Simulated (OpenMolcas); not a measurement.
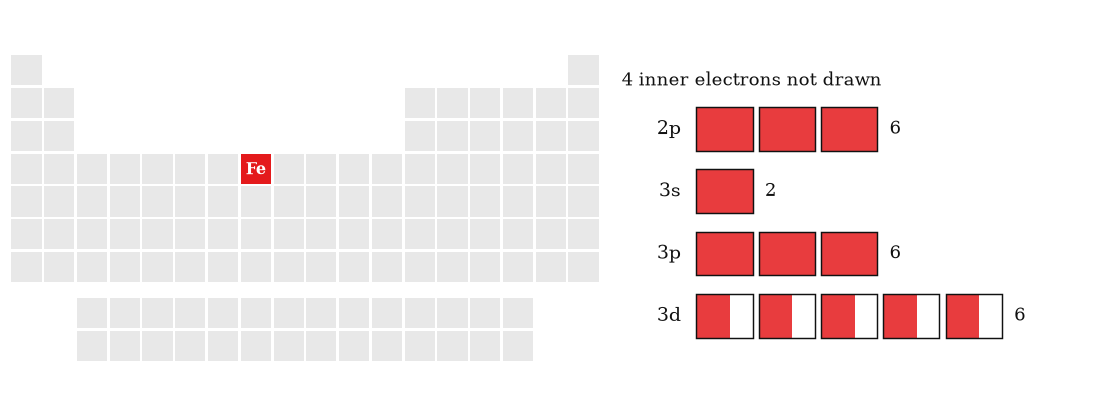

Left, the place of iron in the periodic table; right, the outer shells of the leading configuration of the lowest level: a box for each of the 2l + 1 orbitals, shaded by the share of the shell that is filled, with the electron count at the right.

Multiconfigurational calculation: Fe²⁺ (part 1 of 2)

- system: Fe²⁺, among 6 point charges of −1.5 e at 1.89 Å, tetragonal octahedron (D4h), axial distortion 0.96, whose field is part of the energies.
- method: state-averaged CASSCF, active space 6 electrons in the shell 3d, basis ANO-RCC-VDZP, DKH2 scalar Hamiltonian, spin-orbit coupling by RASSI with atomic mean-field integrals (OpenMolcas)

The input:
```
&GATEWAY
Coord
1

Fe 0.0 0.0 0.0
Basis=ANO-RCC-VDZP
Group=XYZ
NoMove
AngMom=0.0 0.0 0.0
AMFI
XField
3 Angstrom 0
1.890000 0.000000 0.000000 -1.500000
0.000000 1.890000 0.000000 -1.500000
0.000000 0.000000 1.814400 -1.500000
&SEWARD
&RASSCF
FileOrb=start.orb
Symmetry=1
Spin=5
nActEl=6 0 0
Inactive=3 6
Ras2=5 0
CIRoot=5 5 1
SDav=5
CIMx=300
Iter=120 100
PrWF=0.3
OrbListing=Nothing
MaxOrb=0
SupSym
1
10 4 5 6 7 8 11 12 13 14 15
0
>>> COPY $Project.JobIph JOB001
&RASSCF
FileOrb=start.orb
Symmetry=1
Spin=3
nActEl=6 0 0
Inactive=3 6
Ras2=5 0
CIRoot=45 45 1
SDav=45
CIMx=300
Iter=120 100
PrWF=0.3
OrbListing=Nothing
MaxOrb=0
SupSym
1
10 4 5 6 7 8 11 12 13 14 15
0
>>> COPY $Project.JobIph JOB002
&RASSCF
FileOrb=start.orb
Symmetry=1
Spin=1
nActEl=6 0 0
Inactive=3 6
Ras2=5 0
CIRoot=50 50 1
SDav=50
CIMx=300
Iter=120 100
PrWF=0.3
OrbListing=Nothing
MaxOrb=0
SupSym
1
10 4 5 6 7 8 11 12 13 14 15
0
>>> COPY $Project.JobIph JOB003
&RASSI
NrOfJobIphs=3 5 45 50
1 2 3 4 5
1 2 3 4 5 6 7 8 9 10 11 12 13 14 15 16 17 18 19 20 21 22 23 24 25 26 27
28 29 30 31 32 33 34 35 36 37 38 39 40 41 42 43 44 45
1 2 3 4 5 6 7 8 9 10 11 12 13 14 15 16 17 18 19 20 21 22 23 24 25 26 27
28 29 30 31 32 33 34 35 36 37 38 39 40 41 42 43 44 45 46 47 48 49 50
IphNames
JOB001
JOB002
JOB003
EJob
SpinOrbit
DIPRint=1.0
SOCoupling=1000.0
Subsets=2
Property=9
'ANGMOM' 1 'ANGMOM' 2 'ANGMOM' 3 'MLTPL  1' 1 'MLTPL  1' 2 'MLTPL  1' 3
'AMFI' 1 'AMFI' 2 'AMFI' 3
SOProperty=3
'ANGMOM' 1 'ANGMOM' 2 'ANGMOM' 3
```

The file start.orb holds starting orbitals from an earlier step. A driver script formed the levels outside the program, from RASSI's spin-orbit matrix and the active-space energies, averaged over the components of each term or state.

Launched with:
```bash
OMP_NUM_THREADS=1 MOLCAS_MEM=1689 MOLCAS_PROJECT=a pymolcas a.inp > a.log  # once for each step of the input, in one work folder
```

Output (extracts):
```
--- SEWARD ---
Basis set label: FE.ANO-RCC...5S4P2D1F.

      Electronic valence basis set:
      ------------------
      Associated Effective Charge  26.000000 au
      Associated Actual Charge     26.000000 au
      Nuclear Model: Point charge

      Shell  nPrim  nBasis  Cartesian Spherical Contaminant
         s      21       5        X
         p      15       4        X
         d      10       2                 X
         f       6       1                 X
                  Relativistic Douglas-Kroll-Hess integrals:
                    - DKH order of Hamiltonian: 2
                    - DKH order of Properties : 0
                  Atomic mean-field integrals
--- RASSCF ---
Wave function specifications:
      -----------------------------

      Number of closed shell electrons          18
      Number of electrons in active shells       6
      Max number of holes in RAS1 space          0
      Max nr of electrons in RAS3 space          0
      Number of inactive orbitals                9
      Number of active orbitals                  5
      Number of secondary orbitals              20
      Spin quantum number                      2.0
      State symmetry                             1
Orbital specifications:
      -----------------------

      Symmetry species                           1   2
                                                ag  au
      Frozen orbitals                            0   0
      Inactive orbitals                          3   6
      Active orbitals                            5   0
      RAS1 orbitals                              0   0
      RAS2 orbitals                              5   0
      RAS3 orbitals                              0   0
      Secondary orbitals                         7  13
      Deleted orbitals                           0   0
      Number of basis functions                 15  19
      Number of CSFs                             5
      Number of root(s) required                 5
      Iter CI   SX   CI       RASSCF       Energy    max ROT     max BLB   max BLB  Level Ln srch  Step   QN
          iter iter root      energy       change     param      element    value   shift minimum  type update
 Nr of preliminary CI iterations:   1
      Total energies have been shifted. Add                -1000.00 au
        1   1    6    0  -275.59950785    0.00E+00  -1.07E-01*   6  13 1  1.86E-01*  0.00   0.00    SX    NO
        2   1    6    0  -275.61608900   -1.66E-02*  7.64E-02    5  11 2  1.71E-01*  0.00   0.00    SX    NO
        3   1    6    0  -275.61772756   -1.64E-03* -6.63E-02    6  12 2 -1.47E-01*  0.00   0.00    SX    NO
        4   1    6    0  -275.62271078   -4.98E-03*  6.24E-02    5  11 2  1.37E-01*  0.00   0.00    SX    NO
        5   1    6    0  -275.62338290   -6.72E-04* -2.71E-02    5  11 2 -1.28E-01*  0.00   0.51    LS   YES
        6   1    5    0  -275.63909630   -1.57E-02* -4.22E-03    6  12 2 -1.19E-02*  0.00   1.13    QN   YES
        7   1    5    0  -275.63931901   -2.23E-04*  2.53E-04    4  10 2  1.21E-03*  0.00   0.94    QN   YES
        8   1    4    0  -275.63932008   -1.07E-06* -1.41E-05    5  11 2  6.04E-05   0.00   1.01    QN   YES
        9   1    3    0  -275.63932008   -2.94E-09  -2.98E-06    4  10 2  7.54E-06   0.00   1.18    QN   YES
      Convergence after  9 iterations
       10   1    3    0  -275.63932008   -7.07E-11  -2.98E-06    6  12 2 -6.64E-08   0.00   1.18    QN   YES
      Natural orbitals and occupation numbers for root  1
      sym 1:   2.000000   1.000000   1.000000   1.000000   1.000000
      Natural orbitals and occupation numbers for root  2
      sym 1:   1.000000   1.000000   1.000000   2.000000   1.000000
      Natural orbitals and occupation numbers for root  3
      sym 1:   1.000000   2.000000   1.000000   1.000000   1.000000
::    RASSCF root number  1 Total energy:  -1275.65449163
::    RASSCF root number  2 Total energy:  -1275.65016604
::    RASSCF root number  3 Total energy:  -1275.65016604
::    RASSCF root number  4 Total energy:  -1275.62513949
::    RASSCF root number  5 Total energy:  -1275.61663722
--- RASSCF ---
Wave function specifications:
      -----------------------------

      Number of closed shell electrons          18
      Number of electrons in active shells       6
      Max number of holes in RAS1 space          0
      Max nr of electrons in RAS3 space          0
      Number of inactive orbitals                9
      Number of active orbitals                  5
      Number of secondary orbitals              20
      Spin quantum number                      1.0
      State symmetry                             1
Orbital specifications:
      -----------------------

      Symmetry species                           1   2
                                                ag  au
      Frozen orbitals                            0   0
      Inactive orbitals                          3   6
      Active orbitals                            5   0
      RAS1 orbitals                              0   0
      RAS2 orbitals                              5   0
      RAS3 orbitals                              0   0
      Secondary orbitals                         7  13
      Deleted orbitals                           0   0
      Number of basis functions                 15  19
      Number of CSFs                            45
      Number of root(s) required                45
      Iter CI   SX   CI       RASSCF       Energy    max ROT     max BLB   max BLB  Level Ln srch  Step   QN
          iter iter root      energy       change     param      element    value   shift minimum  type update
 Nr of preliminary CI iterations:   1
      Total energies have been shifted. Add                -1000.00 au
        1   1    4    0  -275.48518527    0.00E+00   1.30E-02    6  13 1 -2.07E-02*  0.00   0.00    SX    NO
        2   1    5    0  -275.48552314   -3.38E-04*  9.13E-03    5  10 2 -2.61E-02*  0.00   0.00    SX    NO
        3   1    5    0  -275.48556136   -3.82E-05*  9.30E-03    4  11 2  2.15E-02*  0.00   0.00    SX    NO
        4   1    5    0  -275.48557620   -1.48E-05* -9.02E-03    4  11 2 -2.17E-02*  0.00   0.00    SX    NO
        5   1    5    0  -275.48560323   -2.70E-05*  4.35E-03    4  11 2  2.10E-02*  0.00   0.51    LS   YES
        6   1    4    0  -275.48602721   -4.24E-04*  9.44E-05    6  12 2  4.68E-04*  0.00   1.02    QN   YES
        7   1    3    0  -275.48602740   -1.96E-07* -1.30E-06    6  12 2  4.06E-06   0.00   1.01    QN   YES
        8   1    2    0  -275.48602740   -1.46E-11   1.11E-07    3   9 1  1.97E-07   0.00   1.03    QN   YES
      Convergence after  8 iterations
        9   1    2    0  -275.48602740   -4.55E-13   1.11E-07    4  11 1  1.84E-08   0.00   1.03    QN   YES
      Natural orbitals and occupation numbers for root  1
      sym 1:   1.881153   1.881153   0.112083   1.074409   1.051202
      Natural orbitals and occupation numbers for root  2
      sym 1:   1.662455   1.278525   0.809447   1.889805   0.359768
      Natural orbitals and occupation numbers for root  3
      sym 1:   1.662455   1.278525   0.359768   1.889805   0.809447
::    RASSCF root number  1 Total energy:  -1275.56566178
::    RASSCF root number  2 Total energy:  -1275.56440435
::    RASSCF root number  3 Total energy:  -1275.56440435
::    RASSCF root number  4 Total energy:  -1275.55409900
::    RASSCF root number  5 Total energy:  -1275.55409900
::    RASSCF root number  6 Total energy:  -1275.55341140
::    RASSCF root number  7 Total energy:  -1275.54607513
::    RASSCF root number  8 Total energy:  -1275.54569456
::    RASSCF root number  9 Total energy:  -1275.54569456
::    RASSCF root number 10 Total energy:  -1275.53714318
::    RASSCF root number 11 Total energy:  -1275.53431410
::    RASSCF root number 12 Total energy:  -1275.53227656
::    RASSCF root number 13 Total energy:  -1275.53227656
::    RASSCF root number 14 Total energy:  -1275.53062755
::    RASSCF root number 15 Total energy:  -1275.52981375
::    RASSCF root number 16 Total energy:  -1275.52981375
::    RASSCF root number 17 Total energy:  -1275.52837990
::    RASSCF root number 18 Total energy:  -1275.51764055
::    RASSCF root number 19 Total energy:  -1275.51731456
::    RASSCF root number 20 Total energy:  -1275.51623263
::    RASSCF root number 21 Total energy:  -1275.51590511
::    RASSCF root number 22 Total energy:  -1275.51590511
::    RASSCF root number 23 Total energy:  -1275.51266192
::    RASSCF root number 24 Total energy:  -1275.51266192
::    RASSCF root number 25 Total energy:  -1275.50939320
::    RASSCF root number 26 Total energy:  -1275.50630977
::    RASSCF root number 27 Total energy:  -1275.49811784
::    RASSCF root number 28 Total energy:  -1275.48977744
::    RASSCF root number 29 Total energy:  -1275.48977744
::    RASSCF root number 30 Total energy:  -1275.48805331
--- RASSCF ---
Wave function specifications:
      -----------------------------

      Number of closed shell electrons          18
      Number of electrons in active shells       6
      Max number of holes in RAS1 space          0
      Max nr of electrons in RAS3 space          0
      Number of inactive orbitals                9
      Number of active orbitals                  5
      Number of secondary orbitals              20
      Spin quantum number                      0.0
      State symmetry                             1
Orbital specifications:
      -----------------------

      Symmetry species                           1   2
                                                ag  au
      Frozen orbitals                            0   0
      Inactive orbitals                          3   6
      Active orbitals                            5   0
      RAS1 orbitals                              0   0
      RAS2 orbitals                              5   0
      RAS3 orbitals                              0   0
      Secondary orbitals                         7  13
      Deleted orbitals                           0   0
      Number of basis functions                 15  19
      Number of CSFs                            50
      Number of root(s) required                50
      Iter CI   SX   CI       RASSCF       Energy    max ROT     max BLB   max BLB  Level Ln srch  Step   QN
          iter iter root      energy       change     param      element    value   shift minimum  type update
 Nr of preliminary CI iterations:   1
      Total energies have been shifted. Add                -1000.00 au
        1   1    3    0  -275.40979994    0.00E+00   5.87E-03    6  13 1 -9.27E-03*  0.00   0.00    SX    NO
        2   1    5    0  -275.40988280   -8.29E-05* -4.64E-03    6  12 2 -1.30E-02*  0.00   0.00    SX    NO
        3   1    5    0  -275.40989017   -7.37E-06* -4.74E-03    6  12 2  1.08E-02*  0.00   0.00    SX    NO
        4   1    5    0  -275.40989367   -3.50E-06*  4.62E-03    6  12 2 -1.09E-02*  0.00   0.00    SX    NO
        5   1    5    0  -275.40989860   -4.93E-06*  2.26E-03    6  12 2  1.06E-02*  0.00   0.51    LS   YES
        6   1    4    0  -275.41000767   -1.09E-04*  2.56E-05    6  12 2  1.07E-04*  0.00   1.01    QN   YES
        7   1    3    0  -275.41000768   -1.33E-08*  5.35E-07    4   8 2  1.66E-06   0.00   1.01    QN   YES
        8   1    2    0  -275.41000768   -4.32E-12  -7.23E-08    4  11 2 -3.70E-07   0.00   2.50    QN   YES
      Convergence after  8 iterations
        9   1    2    0  -275.41000768   -1.36E-12  -7.23E-08    6  13 1 -8.60E-09   0.00   2.50    QN   YES
      Natural orbitals and occupation numbers for root  1
      sym 1:   1.924621   1.924621   0.119011   1.929264   0.102483
      Natural orbitals and occupation numbers for root  2
      sym 1:   1.954391   1.954391   1.001532   1.002354   0.087333
      Natural orbitals and occupation numbers for root  3
      sym 1:   1.932335   1.007156   0.106283   1.955963   0.998262
::    RASSCF root number  1 Total energy:  -1275.53460131
::    RASSCF root number  2 Total energy:  -1275.51912482
::    RASSCF root number  3 Total energy:  -1275.51810486
::    RASSCF root number  4 Total energy:  -1275.51810486
::    RASSCF root number  5 Total energy:  -1275.50313599
::    RASSCF root number  6 Total energy:  -1275.50166274
::    RASSCF root number  7 Total energy:  -1275.50166274
::    RASSCF root number  8 Total energy:  -1275.49541385
::    RASSCF root number  9 Total energy:  -1275.49022916
::    RASSCF root number 10 Total energy:  -1275.48903168
::    RASSCF root number 11 Total energy:  -1275.48475965
::    RASSCF root number 12 Total energy:  -1275.48475965
::    RASSCF root number 13 Total energy:  -1275.48220959
::    RASSCF root number 14 Total energy:  -1275.48177075
::    RASSCF root number 15 Total energy:  -1275.47957341
::    RASSCF root number 16 Total energy:  -1275.47957341
::    RASSCF root number 17 Total energy:  -1275.47794511
::    RASSCF root number 18 Total energy:  -1275.46842122
::    RASSCF root number 19 Total energy:  -1275.46676160
::    RASSCF root number 20 Total energy:  -1275.46203980
::    RASSCF root number 21 Total energy:  -1275.46202137
::    RASSCF root number 22 Total energy:  -1275.46202137
::    RASSCF root number 23 Total energy:  -1275.45283751
::    RASSCF root number 24 Total energy:  -1275.45283751
::    RASSCF root number 25 Total energy:  -1275.44794010
::    RASSCF root number 26 Total energy:  -1275.44470714
::    RASSCF root number 27 Total energy:  -1275.42757279
::    RASSCF root number 28 Total energy:  -1275.42740514
::    RASSCF root number 29 Total energy:  -1275.41384574
::    RASSCF root number 30 Total energy:  -1275.41113338
```

(Continued in part 2.) Outcome of the run: converged.

Run time: the OpenMolcas run behind this needed 24 s on one thread of Arm Neoverse V1. The host was shared with other jobs, which can slow a run.
